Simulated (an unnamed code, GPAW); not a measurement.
# Optical response of CaP2 (model structure), part 2 of 2

Aim: the dielectric function of CaP2 (model structure), and the optical constants that follow from it. The cell was made here by substitution or stacking, whether or not such a phase is known. It was built so: All N replaced by P and Sr replaced by Ca in the I4/mmm structure of SrN2. The cell is first relaxed with the unnamed code.

GPAW 26.7.0; DFT, PBE, plane-wave PAW (GPAW data sets), scalar-relativistic, RPA, optical limit.

So far: The starting structure; Relaxation.

## 3. Ground state

The self-consistent density comes first; it also tells whether there is a gap, which decides the occupations and the need for a Drude term.

This step: DFT, PBE, plane-wave PAW (GPAW data sets), scalar-relativistic, ground state (GPAW 26.7.0).

File gs.py:

```python
from ase import Atoms
from ase.dft.bandgap import bandgap
from gpaw import GPAW, PW, FermiDirac

atoms = Atoms(['Ca', 'P', 'P'],
              cell=[[-2.03436196, 2.03436196, 3.97858761],
                    [2.03436196, -2.03436196, 3.97858761],
                    [2.03436196, 2.03436196, -3.97858761]],
              scaled_positions=[[1.00000000, 1.00000000, 1.00000000],
                                [0.63073221, 0.63073221, 0.00000000],
                                [0.36926779, 0.36926779, 0.00000000]],
              pbc=[True, True, True])
atoms.calc = GPAW(mode=PW(400), xc='PBE', kpts={'size': (8, 8, 8), 'gamma': True},
                  occupations=FermiDirac(0.05), maxiter=150, txt='gs.txt')
print('energy (eV)', atoms.get_potential_energy())
print('Fermi level (eV)', atoms.calc.get_fermi_level())
print('valence electrons', atoms.calc.get_number_of_electrons())
print('gap (eV)', bandgap(atoms.calc, output=None)[0])
print('direct gap (eV)', bandgap(atoms.calc, direct=True, output=None)[0])
atoms.calc.write('gs.gpw')
```

The run is started by

```console
$ OMP_NUM_THREADS=1 python gs.py
```

Numbers of over 12 decimals in the logs are rounded to 6 here.

The program printed:

```text
__  _  _
 | _ |_)|_||  |
 |__||  | ||/\| - 26.7.0

Versions:
  Python: 3.12.14
  ASE:    3.29.0
  Numpy:  2.5.5
  Scipy:  1.18.1
  Libxc:  7.0.0

Input parameters:
  mode=PW(ecut=400.0),
  kpts=MonkhorstPack(size=(8, 8, 8), gamma=True),
  maxiter=150,
  occupations=Occupations(name='fermi-dirac', width=0.05, fixmagmom=False),
  xc=XC(name='PBE')

Diagonalizing LCAO Hamiltonian
Converting LCAO to pw mode

       P      Ca

       P

Atoms  # Å, Bohr magnetons
|   | symbol |         x |         y |        z |    initial magnetic moments |
| 0 |     Ca |  2.034362 |  2.034362 | 3.978588 | ( 0.0000,  0.0000,  0.0000) |
| 1 |      P |  0.000000 | -0.000000 | 5.018847 | ( 0.0000,  0.0000,  0.0000) |
| 2 |      P | -0.000000 |  0.000000 | 2.938329 | ( 0.0000,  0.0000,  0.0000) |

Unit cell  # Å
| periodic |         x |         y |         z |  lengths |     angles |
|      yes | -2.034362 |  2.034362 |  3.978588 | 4.909829 | 131.043875 |
|      yes |  2.034362 | -2.034362 |  3.978588 | 4.909829 | 131.043875 |
|      yes |  2.034362 |  2.034362 | -3.978588 | 4.909829 |  71.743380 |

Number of symmetries: 16
Symmetry operations  # r_c * U_cc + t_c -> r_c
|    | kind |            matrix            |
|  0 |  σ   |  1, 1, 1,  0, 0,-1,  0,-1, 0 |
|  1 |  C4  |  1, 1, 1,  0, 0,-1, -1, 0, 0 |
|  2 |  E   |  1, 0, 0,  0, 1, 0,  0, 0, 1 |
|  3 |  σ   |  1, 0, 0,  0, 1, 0, -1,-1,-1 |
|  4 |  σ   |  0, 1, 0,  1, 0, 0,  0, 0, 1 |
|  5 |  C2  |  0, 1, 0,  1, 0, 0, -1,-1,-1 |
|  6 |  C2  |  0, 0, 1, -1,-1,-1,  1, 0, 0 |
|  7 |  S4  |  0, 0, 1, -1,-1,-1,  0, 1, 0 |
|  8 |  C4  |  0, 0,-1,  1, 1, 1,  0,-1, 0 |
|  9 |  σ   |  0, 0,-1,  1, 1, 1, -1, 0, 0 |
| 10 |  σ   |  0,-1, 0, -1, 0, 0,  1, 1, 1 |
| 11 |  C2  |  0,-1, 0, -1, 0, 0,  0, 0,-1 |
| 12 |  C2  | -1, 0, 0,  0,-1, 0,  1, 1, 1 |
| 13 |  i   | -1, 0, 0,  0,-1, 0,  0, 0,-1 |
| 14 |  S4  | -1,-1,-1,  0, 0, 1,  1, 0, 0 |
| 15 |  C2  | -1,-1,-1,  0, 0, 1,  0, 1, 0 |

BZ-sampling:
  Number of BZ points: 512
  Number of IBZ points: 59

  Monkhorst-Pack size: [8, 8, 8]
  Monkhorst-Pack shift: [0.0625, 0.0625, 0.0625]

K-points  # in reciprocal-cell coordinates
|     |                                coordinates |     weight |
|   0 | (  0.00000000,   0.00000000,   0.00000000) | 0.00195312 |
|   1 | (  0.12500000,  -0.12500000,   0.00000000) | 0.00781250 |
|   2 | (  0.12500000,  -0.12500000,   0.12500000) | 0.00781250 |
|   3 | (  0.12500000,   0.00000000,   0.00000000) | 0.01562500 |
|   4 | (  0.12500000,   0.12500000,  -0.12500000) | 0.00390625 |
|   5 | (  0.25000000,  -0.25000000,   0.00000000) | 0.00781250 |
|   6 | (  0.25000000,  -0.25000000,   0.12500000) | 0.01562500 |
|   7 | (  0.25000000,  -0.25000000,   0.25000000) | 0.00781250 |
|   8 | (  0.25000000,  -0.12500000,   0.00000000) | 0.03125000 |
|   9 | (  0.25000000,  -0.12500000,   0.12500000) | 0.01562500 |
| ... |                                            |            |
|  58 | (  0.50000000,   0.50000000,   0.50000000) | 0.00195312 |

Plane wave coefficients: 1216
Cutoff: 400.0 eV

Spin-components: 1 (collinear spins)
Bands:           13
Projectors:      15
Spin-degeneracy: 2
Datatype:        complex128

Parallelization:
  kpt:    1
  domain: 1
  band:   1

Density:
  Valence electrons: 20.0
  Components: 1
  Grid points: [24 24 24]
  Charge: 0.0  # |e|

Potential:
  Grid points: [24 24 24]

species:
  Ca:
    name:    Calcium
    id:
    Z:       20.0
    valence: 10
    core:    10
    charge:  0.0  # [|e|]
    compensation charges:
      type: gauss
      rc: 0.37  # [Å]
      lmax: 2
    cutoffs:
      filter: 2.10  # [Å]
      core: 1.17  # [Å]
    projectors
    | kind |    occ | energy [eV] | rcut [Å] |
    |   3s |  2.000 |     -47.086 |    1.175 |
    |   4s |  2.000 |      -3.766 |    1.175 |
    |   3p |  6.000 |     -28.008 |    1.154 |
    |    p |        |      -0.797 |    1.154 |
    |    d |        |       0.000 |    0.937 |

    Using partial waves for Ca as LCAO basis

  P:
    name:    Phosphorus
    id:
    Z:       15.0
    valence: 5
    core:    10
    charge:  0.0  # [|e|]
    compensation charges:
      type: gauss
      rc: 0.30  # [Å]
      lmax: 2
    cutoffs:
      filter: 1.69  # [Å]
      core: 1.81  # [Å]
    projectors
    | kind |    occ | energy [eV] | rcut [Å] |
    |   3s |  2.000 |     -13.968 |    0.953 |
    |   3p |  3.000 |      -5.506 |    0.953 |
    |    s |        |      13.244 |    0.953 |
    |    p |        |      21.705 |    0.953 |
    |    d |        |       0.000 |    0.953 |

    Using partial waves for P as LCAO basis

Reference energy: -37116.696550  # eV

eigensolver:
  PPCG
  Converge bands: occupied
  niter=2

density mixing:
  MSR1-Mixer
  Pratt-step length: 0.05
  Maximum mixing coefficient: 0.75
  Old densities: 10
  SVD Regularization: 0.005
  Good broyden scale: 1.0
  Trust region scale: 1.0
  Backstep threshold: 4.0
  History deletion threshold: 6.0
  Fourier metric: weight=20.0, sigma=0.015

occupation numbers:
  Fermi-Dirac:
    width: 0.0500  # eV

poisson solver:
  ecut: 3200.0  # eV

xc functional:
  name: PBE with 2 nearest neighbor stencil

convergence criteria:
- Maximum [total energy] change in last 3 cyles: 0.0005 eV / valence electron
- Maximum integral of absolute [dens]ity change: 0.0001 electrons / valence electron
- Maximum integral of absolute [eigenst]ate change: 4e-08 eV^2 / valence electron
maximum number of iterations: 150

SCF iterations
|iter     |      energy | eigst |  dens |
|iter:   1||  -14.194753 | +0.23 |       |
|iter:   2||  -14.325308 | -1.07 | -1.34 |
|iter:   3||  -14.292023 | -2.02 | -1.39 |
|iter:   4||  -14.295149 | -2.69 | -1.58 |
|iter:   5||  -14.290823c| -3.08 | -1.79 |
|iter:   6||  -14.289070c| -3.92 | -2.21 |
|iter:   7||  -14.288653c| -4.15 | -2.59 |
|iter:   8||  -14.288637c| -5.06 | -3.09 |
|iter:   9||  -14.288636c| -5.94 | -3.87 |
|iter:  10||  -14.288637c| -6.99 | -4.38c|
|iter:  11||  -14.288637c| -7.64c| -4.72c|

Converged in 11 steps
Energy contributions relative to reference atoms: (reference = -37116.696550)

Energy contributions:
  Kinetic:          13.935503
  Coulomb:         -10.918088
  Zero:             -0.603515
  External:          0.000000
  Xc:              -16.696376
  Entropy:          -0.012322
  Spinorbit:         0.000000
  ----------------------------
  Free energy:     -14.294798
  Extrapolated:    -14.288637

dipole moment: (-17.741739, -17.741739, 8.424969)  # |e|*Ang

Fermi level: 5.935
Eigenvalues  # (at kpt = [0.000, 0.000, 0.000])
| band index |      eig [eV] | occ [0-2] |
|          0 |       -35.074 |     2.000 |
|        ... |               |           |
|          3 |       -16.126 |     2.000 |
|          4 |        -7.182 |     2.000 |
|          5 |        -0.944 |     2.000 |
|          6 |         0.880 |     2.000 |
|          7 |         4.083 |     2.000 |
|          8 |         4.083 |     2.000 |
|          9 |         4.821 |     2.000 |
|         10 |         4.821 |     2.000 |
|         11 |         8.524 |     0.000 |
|         12 |         8.728 |     0.000 |

No gap
No difference between direct/indirect transitions

--- standard output ---
energy (eV) -14.288637
Fermi level (eV) 5.935246
valence electrons 20.0
gap (eV) 0.0
direct gap (eV) 0.0
```

Read-outs, printed or worked out from the files:

* energy: -14.29 eV
* Fermi energy: 5.935 eV
* electrons: 20

There are states at the Fermi level within the smearing, so the occupations stay smeared and the carriers get a Drude term.

## 4. Bands for the response

At the fixed density, many empty bands are solved on the mesh of the response, since the spectrum sums over them.

This step: DFT, PBE, plane-wave PAW (GPAW data sets), scalar-relativistic, bands at fixed density (GPAW 26.7.0).

File nscf.py:

```python
from ase.dft.bandgap import bandgap
from gpaw import GPAW, FermiDirac

calc = GPAW('gs.gpw').fixed_density(kpts={'size': (14, 14, 14), 'gamma': True}, nbands=49, convergence={'bands': 43},
                                    occupations=FermiDirac(0.05), txt='nscf.txt')
print('gap (eV)', bandgap(calc, output=None)[0])
print('direct gap (eV)', bandgap(calc, direct=True, output=None)[0])
print('top band over the Fermi level (eV)', min(calc.get_eigenvalues(kpt=k)[42] for k in range(len(calc.get_ibz_k_points()))) - calc.get_fermi_level())
calc.write('full.gpw', mode='all')
```

The run is started by

```console
$ OMP_NUM_THREADS=1 python nscf.py
```

The program printed:

```text
Diagonalizing LCAO Hamiltonian
Converting LCAO to pw mode
convergence criteria:
- Maximum integral of absolute [eigenst]ate change: 4e-08 eV^2 / valence electron
maximum number of iterations: 150

SCF iterations
|iter     |      energy | eigst |  dens |
|iter:   1||             | +3.58 |       |
|iter:   2||             | +2.24 |       |
|iter:   3||             | +1.19 |       |
|iter:   4||             | -0.03 |       |
|iter:   5||             | -1.13 |       |
|iter:   6||             | -2.18 |       |
|iter:   7||             | -3.10 |       |
|iter:   8||             | -4.14 |       |
|iter:   9||             | -5.06 |       |
|iter:  10||             | -6.12 |       |
|iter:  11||             | -6.92 |       |
|iter:  12||             | -7.41c|       |
SCF steps: 12
  __  _  _
 | _ |_)|_||  |
 |__||  | ||/\| - 26.7.0

Versions:
  Python: 3.12.14
  ASE:    3.29.0
  Numpy:  2.5.5
  Scipy:  1.18.1
  Libxc:  7.0.0

Input parameters:
  mode=PW(ecut=400.0),
  convergence={'bands': 43},
  gpts=array([24, 24, 24]),
  kpts=MonkhorstPack(size=(14, 14, 14), gamma=True),
  maxiter=150,
  nbands=49,
  occupations=Occupations(name='fermi-dirac', width=0.05, fixmagmom=False),
  parallel={},
  xc=XC(name='PBE')

--- standard output ---
gap (eV) 0.0
direct gap (eV) 0.0
top band over the Fermi level (eV) 25.319751
```

## 5. Dielectric function, RPA

Local fields let the induced charge screen the field inside the cell, which as a rule lowers ε, most along directions where the density is uneven.

This step: DFT, PBE, plane-wave PAW (GPAW data sets), scalar-relativistic, RPA, optical limit (GPAW 26.7.0).

File df.py:

```python
from gpaw.response.df import DielectricFunction

df = DielectricFunction('full.gpw', frequencies={'type': 'nonlinear', 'domega0': 0.03, 'omega2': 8},
                        ecut=30,
                        eta=0.1,
                        nbands=43,
                        rate=0.03,
                        txt='df.txt')
for direction in ['x', 'z']:
    df.get_dielectric_function(xc='RPA', direction=direction, filename=f'df_{direction}.csv')
```

The run is started by

```console
$ OMP_NUM_THREADS=1 python df.py
```

The program printed:

```text
Using integrator: PointIntegrator
NonLinearFrequencyDescriptor(from 0.000 to 69.002 eV, 504 points)
Nonperiodic BCs:  [False False False]
Using integrator: PointIntegrator
NonLinearFrequencyDescriptor(from 0.000 to 69.002 eV, 504 points)
Nonperiodic BCs:  [False False False]
Using integrator: PointIntegrator

Calculating chi0 body with:
    Ground state adapter containing:
    Number of spins: 1
    Number of kpoints: 2744
    Number of irreducible kpoints: 244
    Number of completely occupied states: 9
    Number of partially occupied states: 11

    Linear response parametrization:
    q_c: [0.0, 0.0, 0.0]
    Number of frequency points: 504
    Planewave cutoff: 30.0
    Number of bands: 43
    Number of planewaves: 23
    Broadening (eta): 0.1

Integrating chi0 body.

Symmetries of q_c:
    Direct symmetries (Uq -> q): 16
    Indirect symmetries (TUq -> q): 0
In total 16 allowed symmetries.

244 groups of equivalent kpoints. 91.107872% reduction.

Integral kind: spectral function

Calculating chi0 optical extensions with:
    Ground state adapter containing:
    Number of spins: 1
    Number of kpoints: 2744
    Number of irreducible kpoints: 244
    Number of completely occupied states: 9
    Number of partially occupied states: 11

    Linear response parametrization:
    Number of frequency points: 504
    Planewave cutoff: 30.0
    Number of bands: 43
    Number of planewaves: 23
    Broadening (eta): 0.1
Integrating chi0 head and wings.

Symmetries of q_c:
    Direct symmetries (Uq -> q): 16
    Indirect symmetries (TUq -> q): 0
In total 16 allowed symmetries.

244 groups of equivalent kpoints. 91.107872% reduction.

Integral kind: spectral function wings

Calculating drude chi0 with:
    Number of frequency points:504
    Plasma frequency decay rate: 0.03 eV

    Ground state adapter containing:
    Number of spins: 1
    Number of kpoints: 2744
    Number of irreducible kpoints: 244
    Number of completely occupied states: 9
    Number of partially occupied states: 11

Symmetries of q_c:
    Direct symmetries (Uq -> q): 16
    Indirect symmetries (TUq -> q): 0
In total 16 allowed symmetries.

244 groups of equivalent kpoints. 91.107872% reduction.

Integral kind: intraband
Plasma frequency:
[[3.9 +0.j 0.  -0.j 0.  +0.j]
 [0.  -0.j 3.9 +0.j 0.  +0.j]
 [0.  +0.j 0.  +0.j 6.93-0.j]]
```

This step gave:

- centre of weight of the strongest loss peak in the window: 17.65 eV

Some rows of df_x.csv (energy; Re and Im without local fields; Re and Im with them):

```text
0.000000, 16945.455142, 0.000000, 16943.977561, 0.000000
0.555532, -36.610631, 15.044317, -38.156624, 14.655963
1.143969, -6.853448, 9.327912, -7.805264, 8.686684
1.768324, -0.249517, 2.585153, -1.112745, 2.338185
2.431988, 4.744897, 3.496321, 3.467356, 3.371978
3.138794, 7.310755, 5.794779, 5.476554, 4.691684
3.893091, 2.206277, 6.781931, 1.869990, 5.417098
4.699832, 1.575158, 4.915341, 1.258382, 3.995248
5.564682, 2.689266, 5.297509, 2.250233, 4.011679
6.494155, 0.912137, 7.068308, 1.456216, 5.449373
7.495775, -1.176581, 5.418701, -0.378512, 4.461155
8.578281, -1.727908, 4.158135, -0.168038, 3.374175
9.751884, -1.111525, 2.122159, -0.600144, 2.052725
11.028587, -1.030484, 1.866348, -0.182513, 1.736173
12.422601, -0.785214, 1.178525, -0.072418, 1.279796
13.950874, -0.508669, 0.575582, 0.051703, 1.075394
15.633783, -0.012848, 0.232468, -0.109804, 0.629566
17.496047, 0.276200, 0.151733, 0.161427, 0.464008
19.567954, 0.572983, 0.070014, 0.317559, 0.263436
21.887015, 0.946306, 0.079847, 0.615967, 0.189953
24.500258, 1.388744, 0.399229, 0.712796, 0.266915
```

The Im ε has structure finer than the step of the table below, so its rows give means over 2 eV, whole bins alone (the curve runs from 0.305 to 25.3 eV). Peaks (eV: height): E ∥ x 3.6: 6.89, 6.5: 5.45; E ∥ z 2.7: 8.59, 3.6: 10.1, 5.8: 7.90.

Sum at mesh points, not converged in k. Im ε against photon energy; means over each step:

```csv
photon energy (eV),E ∥ x,E ∥ z
2,4.09,4.91
4,5.19,6.08
6,4.49,6.02
8,3.73,3.15
10,2.05,1.89
12,1.44,1.10
14,1.12,0.541
16,0.637,0.330
18,0.430,0.198
20,0.241,0.148
22,0.206,0.167
24,0.272,0.171
```

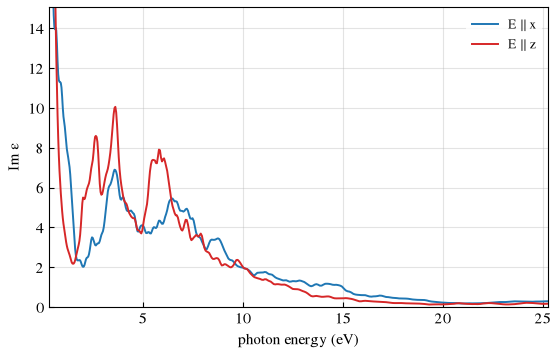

Im ε against photon energy. Below 1 eV the curve runs off the scale.

Values under 1 per cm are given as 1; sum at mesh points, not converged in k. Table of absorption coefficient by photon energy:

```csv
photon energy (eV),E ∥ x (1/cm),E ∥ z (1/cm)
1.01,3.6e5,6.7e5
1.99,1.7e5,4.0e5
3.02,2.5e5,4.9e5
3.98,5.6e5,8.1e5
4.98,5.8e5,5.6e5
6.02,6.8e5,1.2e6
6.99,1.0e6,1.2e6
8.03,1.1e6,1.4e6
9.02,1.3e6,1.2e6
10.03,1.1e6,1.4e6
11.03,1.1e6,1.3e6
12.02,1.1e6,1.3e6
13.00,1.1e6,1.2e6
14.04,1.0e6,9.8e5
14.96,1.2e6,8.6e5
16.03,8.8e5,6.4e5
16.96,8.3e5,5.0e5
18.05,6.6e5,3.3e5
18.97,5.6e5,2.6e5
20.06,3.5e5,1.9e5
20.95,2.7e5,2.6e5
22.02,2.7e5,2.5e5
23.01,3.5e5,2.1e5
24.04,4.0e5,2.9e5
24.97,4.1e5,2.4e5
```

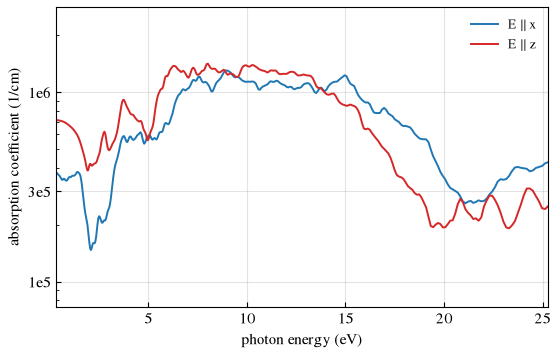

Absorption coefficient, plotted against photon energy.

The Im ε, E ∥ x has structure finer than the step of the table below, so its rows give means over 2 eV, whole bins alone (the curve runs from 0.305 to 25.3 eV). Peaks (eV: height): without local fields 3.6: 8.94, 6.4: 7.15; with local fields 3.6: 6.89, 6.5: 5.45.

Sum at mesh points, not converged in k. Im ε, E ∥ x against photon energy; means over each step:

```csv
photon energy (eV),without local fields,with local fields
2,4.47,4.09
4,6.51,5.19
6,5.89,4.49
8,4.63,3.73
10,2.13,2.05
12,1.33,1.44
14,0.550,1.12
16,0.234,0.637
18,0.131,0.430
20,0.0686,0.241
22,0.116,0.206
24,0.339,0.272
```

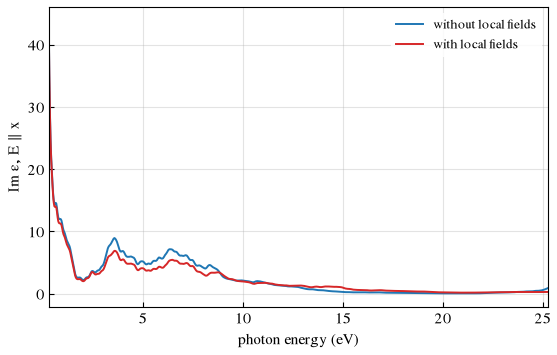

Im ε, E ∥ x, plotted against photon energy.

The reflectivity at normal incidence has structure finer than the step of the table below, so its rows give means over 2 eV, whole bins alone (the curve runs from 0.305 to 25.3 eV). Peaks (eV: height): E ∥ x 3.7: 30.2, 7.6: 32.8, 9.1: 32.5, 15.1: 25.6; E ∥ z 2.8: 43.4, 3.8: 47.3, 6.4: 45.9, 7.3: 43.5, 8.1: 44.8, 13.4: 46.3.

Sum at mesh points, not converged in k. Table of reflectivity at normal incidence by photon energy; means over each step:

```csv
photon energy (eV),E ∥ x (%),E ∥ z (%)
2,33.4,60.8
4,25.4,34.6
6,23.3,37.4
8,28.8,40.6
10,26.9,37.9
12,21.2,38.6
14,18.7,38.3
16,19.5,26.6
18,11.7,11.8
20,6.13,4.02
22,1.80,2.07
24,1.36,1.20
```

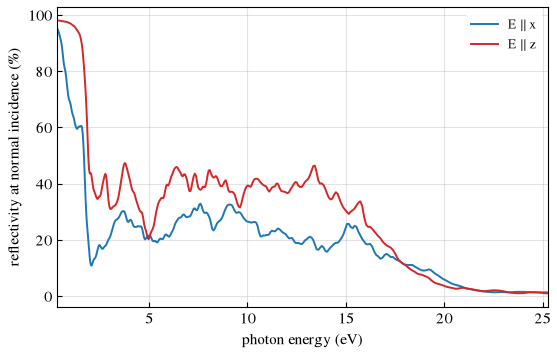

Reflectivity at normal incidence, plotted against photon energy.

The loss function −Im 1/ε at q → 0 has structure finer than the step of the table below, so its rows give means over 2 eV, whole bins alone (the curve runs from 0.305 to 25.3 eV). Peaks (eV: height): E ∥ x 1.9: 0.448, 16.3: 1.87, 17.5: 1.92; E ∥ z 16.7: 3.48.

Sum at mesh points, not converged in k. Loss function −Im 1/ε at q → 0 against energy loss; means over each step:

```csv
energy loss (eV),E ∥ x,E ∥ z
2,0.175,0.0945
4,0.158,0.172
6,0.188,0.152
8,0.271,0.251
10,0.472,0.387
12,0.691,0.596
14,0.884,1.30
16,1.56,2.92
18,1.85,2.16
20,1.20,0.654
22,0.480,0.456
24,0.479,0.349
```

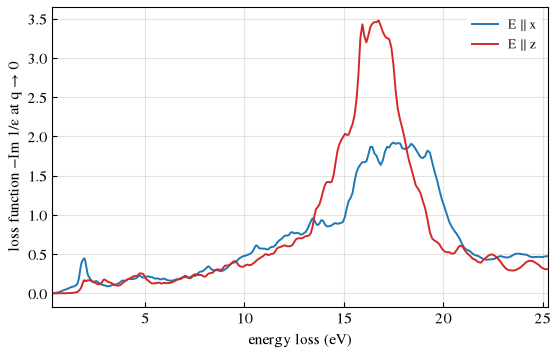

Loss function −Im 1/ε at q → 0 against energy loss.

Optical constants at common wavelengths, from n + ik = √ε:

```csv
wavelength (nm),n x,k x,R (%) x,1/α x,n z,k z,R (%) z,1/α z
1064,1.37,3.069,63.5,28 nm,0.31,5.438,96.1,16 nm
633,1.16,0.915,15.7,55 nm,1.22,1.968,44.6,26 nm
532,1.93,0.704,15.0,60 nm,1.75,1.790,35.0,24 nm
450,2.12,0.752,17.7,48 nm,1.83,2.201,43.0,16 nm
405,2.43,0.830,21.9,39 nm,1.89,1.611,30.9,20 nm
365,2.44,1.267,27.4,23 nm,2.24,1.757,34.0,17 nm
308,1.96,1.407,27.0,17 nm,1.43,1.953,41.2,13 nm
```

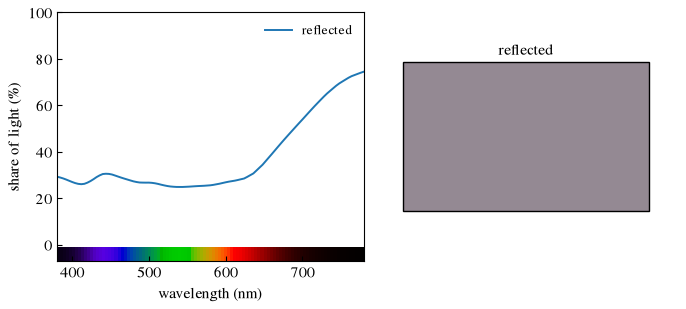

Light reflected across the visible range, with the colour that it makes of daylight (sRGB).

In reflection the computed colour is faintly violet: x = 0.315, y = 0.312, luminous reflectivity 26 %.

## 6. Summary of results

```json
{
 "centre of weight of the strongest loss peak in the window, first axis": "17.6 eV"
}
```

In words: At this level (PBE, RPA) CaP2 is a metal. The mesh is too coarse to trust the carriers' weight, the reflectivity or the colour to better than tens of per cent. The cell shrank by 3.0 % in volume. In reflection the computed colour is faintly violet: x = 0.315, y = 0.312, luminous reflectivity 26 %. The carriers' damping of 0.03 eV is typed, not computed; it shapes the response at the lowest energies. The curves end at 25 eV, about where the summed bands run out. GPAW's carrier term has the form −ωp²/(ω + i·rate)², which damps like twice the rate and fails at low energy, so the curves leave the lowest energies out. The sum runs over mesh points 0.16 Å⁻¹ apart with no interpolation, so peaks are partly noise of the mesh, and the Drude plasma energy, a sum over the Fermi surface, isn't converged.

[Machine, clock and banner lines and Python warnings are left out of the logs.]

[Logs are printed without paths, hosts, clocks, repeated set-up lines and the standing remarks that a program may print on its own settings, such as how far it seeks lower states.]

[Hosts, paths, dates, database ids (printed as entryN), source tags and the programs' standing remarks are cut or masked in the printed files.]
